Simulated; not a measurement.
# In on the Al site in AlAs: how the atoms around it move

In on the Al site in AlAs, a crystal with space group F4̄3m: charge state −1, in a supercell of 54 atoms whose total spin moment was set to 1 μB. The atoms were relaxed with r²SCAN.

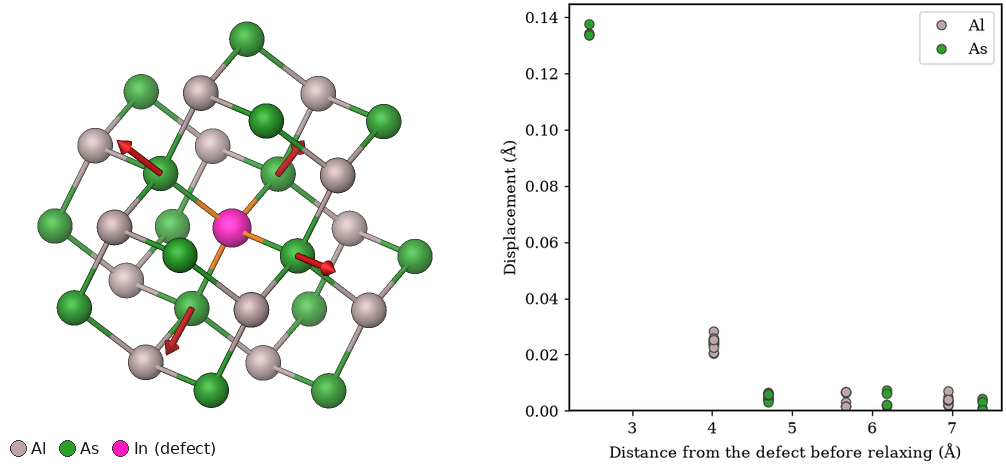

Left: the surroundings of the defect before relaxing, with arrows 11 times as long as the displacements. Right: how far each other atom moves.

The nearest neighbours of the In atom are four As. Their distance from it grows from 2.46 to 2.59 Å on average. The largest displacement of another atom is 0.14 Å; beyond 6.0 Å, half the shortest distance between a defect and its periodic image, no atom moves by more than 0.01 Å.

Cost of the run (relaxation of atoms, r2SCAN, spin-polarised, Al26InAs27, 54 atoms, charge -1, k-mesh 2×2×2, cutoff 500 eV): 16 min of wall time on 4 threads of Arm Neoverse V2, shared host.
